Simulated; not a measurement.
# CH6AlNOS: single points with varied inputs

Aim: run CH6AlNOS under a spread of inputs, and see what each costs and gives.

The runs use an electronic-structure code, Gaussian basis; the settings change from run to run.

### 1 The molecule

The geometry comes from an earlier relaxation with PBE0-D4 in a triple-zeta def2 set; it is a stationary point, not always the lowest conformer.

SMILES `N[CH2][Al]([OH])[SH]`, 11 atoms, charge 0, spin multiplicity 1.

Atoms are counted from 1 here; the program's logs count them from 0.

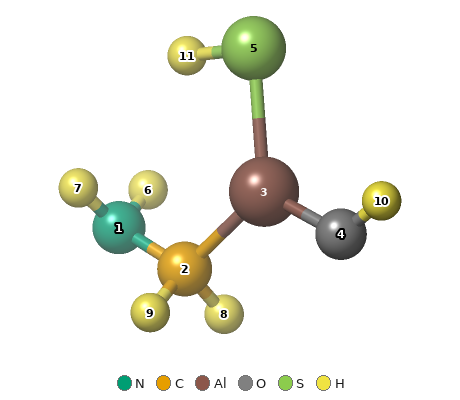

The structure; nitrogen teal, carbon amber, aluminium brown, oxygen grey, sulfur green, hydrogen yellow; atoms are numbered from 1 in the order of the file.

Geometry (Å):

```xyz
11
charge 0, multiplicity 1
N    -0.7806   -1.2374    1.2171
C     0.4237   -0.9815    0.4143
Al    0.4767    0.6594   -0.6758
O     1.8326    1.0313   -1.6191
S    -1.2327    2.0351   -0.6796
H    -1.6040   -1.2994    0.6318
H    -0.9462   -0.4882    1.8772
H     0.5919   -1.8467   -0.2372
H     1.2913   -0.9916    1.0838
H     1.9290    1.8054   -2.1702
H    -1.9165    1.2566    0.1782
```

### 2 wB97X/aug-cc-pVDZ

Set apart from the defaults: unrestricted orbitals, atoms shaken by 0.15 Å, high accuracy.

File in.yaml:

```yaml
crystal:
  periodic: [false, false, false]
  atoms:
    - {symbol: N, position_ang: [-0.776713, -1.451399, 1.149644]}
    - {symbol: C, position_ang: [0.464045, -1.283041, 0.583470]}
    - {symbol: Al, position_ang: [0.414438, 0.523707, -0.667626]}
    - {symbol: O, position_ang: [2.089038, 0.958362, -1.472625]}
    - {symbol: S, position_ang: [-1.035571, 2.154820, -0.520301]}
    - {symbol: H, position_ang: [-1.870294, -1.318262, 0.514622]}
    - {symbol: H, position_ang: [-1.021111, -0.396666, 1.388858]}
    - {symbol: H, position_ang: [0.611686, -1.890098, -0.180781]}
    - {symbol: H, position_ang: [1.127832, -1.111784, 1.094597]}
    - {symbol: H, position_ang: [2.096175, 2.030676, -2.411536]}
    - {symbol: H, position_ang: [-1.861134, 1.183676, 0.235157]}
basis:
  gaussian: {orbitals: aug-cc-pVDZ}
magnetization: {spin_polarized: true, initial_magnetization: 0}
hamiltonian: {xc: {name: wB97X}}
accuracy: high
output: {forces: true}
```

Run with:

```bash
dft run in.yaml --threads 4 --pin off --events-out ev --progress --plain --max-ram 10444MiB
```

Output, shortened:

```text
Functional definition: wB97X
  name "wB97X"
  cite "Chai & Head-Gordon, J. Chem. Phys. 128, 084106 (2008) doi:10.1063/1.2834918"
  cite "Becke, J. Chem. Phys. 107, 8554 (1997) doi:10.1063/1.475007"
[...]
  # The coefficients of nought are those of the uniform gas.
[...]
      + exact_x_lr(omega)
[...]
      + integral(e_c_pw_opposite_spin*poly(b97_u_opposite, 1, cos1, cos2, cos3, cos4))
3559 factors; integrals over basis functions are off by at most 4.0e-9 eV
771 factors; integrals over basis functions are off by at most 2.5e-9 eV
[...]
mean field -22098.89680727 eV, -812.1194784967 hartree, gradient 6.5e-8 eV, S^2 0.000000; 0 other end points of the search recorded, 0 dependent functions left out
[...]
reference -22098.89679799 eV, -812.1194781561 hartree; 28, 28 occupied and 149, 149 virtual orbitals, 3559 factors
Total energy: -22098.89679799 eV, -812.1194781561 hartree
Atom 0 at    -0.776713    -1.451399     1.149644 Å, force    -8.291286     4.087654     1.360235 eV/Å
Atom 1 at     0.464045    -1.283041     0.583470 Å, force   -12.118395     2.053326   -11.929548 eV/Å
Atom 2 at     0.414438     0.523707    -0.667626 Å, force     3.413663     0.063240    -0.333676 eV/Å
Atom 3 at     2.089038     0.958362    -1.472625 Å, force    -1.959209     3.872698    -3.231500 eV/Å
Atom 4 at    -1.035571     2.154820    -0.520301 Å, force    -1.606727    -1.895941     1.249385 eV/Å
Atom 5 at    -1.870294    -1.318262     0.514622 Å, force     4.708766    -1.517003     1.192221 eV/Å
Atom 6 at    -1.021111    -0.396666     1.388858 Å, force     0.527226    -2.662850     1.184163 eV/Å
Atom 7 at     0.611686    -1.890098    -0.180781 Å, force     1.433377    -3.852726    -3.303383 eV/Å
Atom 8 at     1.127832    -1.111784     1.094597 Å, force    13.079201     2.782620    10.782379 eV/Å
Atom 9 at     2.096175     2.030676    -2.411536 Å, force    -0.285710    -4.691729     4.223182 eV/Å
Atom 10 at    -1.861134     1.183676     0.235157 Å, force     1.099093     1.760711    -1.193459 eV/Å
Dipole moment:    -0.385835     0.039289    -0.202322 e Å
```

Wall time 61 s (4 threads of Arm Neoverse V1, shared host); peak memory 2.3 GiB.

Largest force 17.178 eV/Å, dipole 2.10 D, ⟨S²⟩ 0.000.

### 3 PBEsol/6-31++G**

Options: D3(BJ) dispersion, high accuracy.

File in.yaml:

```yaml
crystal:
  periodic: [false, false, false]
  atoms:
    - {symbol: N, position_ang: [-0.780560, -1.237446, 1.217149]}
    - {symbol: C, position_ang: [0.423657, -0.981519, 0.414271]}
    - {symbol: Al, position_ang: [0.476700, 0.659380, -0.675777]}
    - {symbol: O, position_ang: [1.832635, 1.031347, -1.619078]}
    - {symbol: S, position_ang: [-1.232736, 2.035058, -0.679624]}
    - {symbol: H, position_ang: [-1.603966, -1.299427, 0.631803]}
    - {symbol: H, position_ang: [-0.946168, -0.488209, 1.877211]}
    - {symbol: H, position_ang: [0.591912, -1.846695, -0.237159]}
    - {symbol: H, position_ang: [1.291295, -0.991643, 1.083820]}
    - {symbol: H, position_ang: [1.929006, 1.805433, -2.170237]}
    - {symbol: H, position_ang: [-1.916474, 1.256621, 0.178218]}
basis:
  gaussian: {orbitals: "6-31++G**"}
hamiltonian: {xc: {name: PBEsol}, dispersion: d3bj}
accuracy: high
```

The command is unchanged.

Output:

```text
Functional definition: PBEsol
  name "PBEsol"
  cite "Perdew et al., Phys. Rev. Lett. 100, 136406 (2008) doi:10.1103/PhysRevLett.100.136406"
  cite "Perdew, Burke & Ernzerhof, Phys. Rev. Lett. 77, 3865 (1996) doi:10.1103/PhysRevLett.77.3865"
  parent pbesol
  exchange = pbesol_x
  correlation = pbesol_c
2924 factors; integrals over basis functions are off by at most 5.6e-9 eV
mean field evaluation 1: about -22023.8686 eV, gradient 9.8e1 eV
mean field evaluation 2: about -21900.2327 eV, gradient 2.2e2 eV
mean field evaluation 4: about -22043.0647 eV, gradient 2.1e1 eV
mean field evaluation 8: about -22044.3973 eV, gradient 2.5e-1 eV
mean field evaluation 16: about -22044.3982 eV, gradient 5.8e-5 eV
mean field -22044.39823566 eV, -810.1166929308 hartree, gradient 8.8e-9 eV, S^2 0.000000; 0 other end points of the search recorded, 0 dependent functions left out
reference -22044.39824239 eV, -810.1166931781 hartree; 28, 28 occupied and 111, 111 virtual orbitals, 2924 factors
Total energy: -22044.50054053 eV, -810.1204525653 hartree
```

Run time: 4.9 s. Hardware: 4 threads of Arm Neoverse V1, shared host; peak memory 0.5 GiB.

### 4 PBE0/def2-TZVPP

Options: unrestricted orbitals, density fitting with def2-universal-jkfit.

in.yaml, as its differences from that of step 3:

```diff
@@ -15,4 +15,4 @@
 basis:
-  gaussian: {orbitals: "6-31++G**"}
-hamiltonian: {xc: {name: PBEsol}, dispersion: d3bj}
-accuracy: high
+  gaussian: {orbitals: def2-TZVPP, fitting: {mean_field: def2-universal-jkfit}}
+magnetization: {spin_polarized: true, initial_magnetization: 0}
+hamiltonian: {xc: {name: PBE0}}
```

Launched as before.

Output:

```text
Functional definition: PBE0
  name "PBE0"
  cite "Adamo & Barone, J. Chem. Phys. 110, 6158 (1999) doi:10.1063/1.478522"
  cite "Perdew, Burke & Ernzerhof, Phys. Rev. Lett. 77, 3865 (1996) doi:10.1103/PhysRevLett.77.3865"
  parent pbe
  parameter a = 0.25
  parameter kappa = 0.804
  parameter beta = 0.06672455060314922
  exchange = (1 - a)*pbe_x(kappa = kappa, mu = beta*pi^2/3) + a*exact_x
  correlation = pbe_c(beta = beta)
593 factors; integrals over basis functions are off by at most 1.3e0 eV
mean field evaluation 1: about -22084.8197 eV, gradient 5.8e1 eV
mean field evaluation 2: about -22062.4387 eV, gradient 9.2e1 eV
mean field evaluation 4: about -22097.1842 eV, gradient 5.3e0 eV
mean field evaluation 8: about -22097.3001 eV, gradient 1.2e-1 eV
mean field evaluation 16: about -22097.3001 eV, gradient 5.0e-5 eV
mean field -22097.30014417 eV, -812.0608022103 hartree, gradient 5.0e-5 eV, S^2 0.000000; 0 other end points of the search recorded, 0 dependent functions left out
reference -22097.30017610 eV, -812.0608033838 hartree; 28, 28 occupied and 233, 233 virtual orbitals, 593 factors
Total energy: -22097.30017610 eV, -812.0608033838 hartree
```

It took 4.7 s on 4 threads of Arm Neoverse V1, shared host; peak memory 0.52 GiB.

⟨S²⟩ 0.000.

### 5 rPW86-PBE/def2-SVPD

This run has high accuracy.

in.yaml, as its differences from that of step 4:

```diff
@@ -15,4 +15,5 @@
 basis:
-  gaussian: {orbitals: def2-TZVPP, fitting: {mean_field: def2-universal-jkfit}}
-magnetization: {spin_polarized: true, initial_magnetization: 0}
-hamiltonian: {xc: {name: PBE0}}
+  gaussian: {orbitals: def2-SVPD}
+hamiltonian: {xc: {name: rPW86-PBE}}
+accuracy: high
+output: {forces: true}
```

The command is unchanged.

Output, shortened:

```text
Functional definition: rPW86-PBE
  name "rPW86-PBE"
  cite "Murray, Lee & Langreth, J. Chem. Theory Comput. 5, 2754 (2009) doi:10.1021/ct900365q"
  cite "Perdew, Burke & Ernzerhof, Phys. Rev. Lett. 77, 3865 (1996) doi:10.1103/PhysRevLett.77.3865"
  parent pbe
[...]
3232 factors; integrals over basis functions are off by at most 3.6e-9 eV
[...]
mean field -22124.70592469 eV, -813.0679460681 hartree, gradient 1.2e-8 eV, S^2 0.000000; 0 other end points of the search recorded, 0 dependent functions left out
[...]
reference -22124.70594073 eV, -813.0679466575 hartree; 28, 28 occupied and 134, 134 virtual orbitals, 3232 factors
Total energy: -22124.70594073 eV, -813.0679466575 hartree
Atom 0 at    -0.780560    -1.237446     1.217149 Å, force     0.107209    -0.290328     0.132030 eV/Å
Atom 1 at     0.423657    -0.981519     0.414271 Å, force     0.022653     0.071169    -0.057801 eV/Å
Atom 2 at     0.476700     0.659380    -0.675777 Å, force    -0.546447    -0.277684     0.462087 eV/Å
Atom 3 at     1.832635     1.031347    -1.619078 Å, force     0.771400    -0.191491    -0.275737 eV/Å
Atom 4 at    -1.232736     2.035058    -0.679624 Å, force    -0.084019     0.552499    -0.313686 eV/Å
Atom 5 at    -1.603966    -1.299427     0.631803 Å, force    -0.433789    -0.075802    -0.213228 eV/Å
Atom 6 at    -0.946168    -0.488209     1.877211 Å, force    -0.129245     0.300352     0.363952 eV/Å
Atom 7 at     0.591912    -1.846695    -0.237159 Å, force     0.074870    -0.314445    -0.249571 eV/Å
Atom 8 at     1.291295    -0.991643     1.083820 Å, force     0.332719     0.000823     0.237681 eV/Å
Atom 9 at     1.929006     1.805433    -2.170237 Å, force     0.165198     0.494081    -0.405748 eV/Å
Atom 10 at    -1.916474     1.256621     0.178218 Å, force    -0.280550    -0.269172     0.320022 eV/Å
Dipole moment:    -0.042155     0.066323    -0.021773 e Å
```

Wall time 18 s (4 threads of Arm Neoverse V1, shared host); peak memory 0.86 GiB.

Largest force 0.841 eV/Å, dipole 0.39 D.

### 6 PBEsol/cc-pVTZ

This run has multiplicity 3, D3(BJ) with three-body dispersion, relativity set to scalar, high accuracy.

in.yaml, as its differences from that of step 5:

```diff
@@ -15,4 +15,5 @@
 basis:
-  gaussian: {orbitals: def2-SVPD}
-hamiltonian: {xc: {name: rPW86-PBE}}
+  gaussian: {orbitals: cc-pVTZ}
+magnetization: {spin_polarized: true, initial_magnetization: 2}
+hamiltonian: {xc: {name: PBEsol}, dispersion: d3bjatm, pseudopotentials: {relativity: scalar}}
 accuracy: high
```

The command is unchanged.

Output, shortened:

```text
Functional definition: PBEsol
  name "PBEsol"
  cite "Perdew et al., Phys. Rev. Lett. 100, 136406 (2008) doi:10.1103/PhysRevLett.100.136406"
  cite "Perdew, Burke & Ernzerhof, Phys. Rev. Lett. 77, 3865 (1996) doi:10.1103/PhysRevLett.77.3865"
  parent pbesol
[...]
4343 factors; integrals over basis functions are off by at most 1.9e-8 eV
[...]
mean field -22082.41209064 eV, -811.5136763343 hartree, gradient 6.8e-8 eV, S^2 2.003365; 10 other end points of the search recorded, 0 dependent functions left out
[...]
reference -22082.41209520 eV, -811.5136765020 hartree; 29, 27 occupied and 213, 215 virtual orbitals, 4343 factors
Total energy: -22082.51399145 eV, -811.5174211203 hartree
Relativity: scalar
Atom 0 at    -0.780560    -1.237446     1.217149 Å, force     2.546895     0.977797    -1.917821 eV/Å
Atom 1 at     0.423657    -0.981519     0.414271 Å, force    -1.258205    -3.090972     2.499067 eV/Å
Atom 2 at     0.476700     0.659380    -0.675777 Å, force    -0.270652     1.117822    -0.492712 eV/Å
Atom 3 at     1.832635     1.031347    -1.619078 Å, force     0.444008    -0.902340     0.298765 eV/Å
Atom 4 at    -1.232736     2.035058    -0.679624 Å, force    -0.353382     0.978904    -0.498224 eV/Å
Atom 5 at    -1.603966    -1.299427     0.631803 Å, force    -0.967067    -0.594536    -0.734841 eV/Å
Atom 6 at    -0.946168    -0.488209     1.877211 Å, force     0.039862     0.666571     1.197764 eV/Å
Atom 7 at     0.591912    -1.846695    -0.237159 Å, force    -0.272046    -0.093613    -0.817338 eV/Å
Atom 8 at     1.291295    -0.991643     1.083820 Å, force     0.386253     0.727027     0.386696 eV/Å
Atom 9 at     1.929006     1.805433    -2.170237 Å, force     0.042628     0.586352    -0.342137 eV/Å
Atom 10 at    -1.916474     1.256621     0.178218 Å, force    -0.338295    -0.373012     0.420781 eV/Å
Dipole moment:    -0.000388    -0.425140     0.300155 e Å
```

It took 72 s on 4 threads of Arm Neoverse V1, shared host; peak memory 1.8 GiB.

Largest force 4.169 eV/Å, dipole 2.50 D, ⟨S²⟩ 2.003.

[end of part 1 of 2]
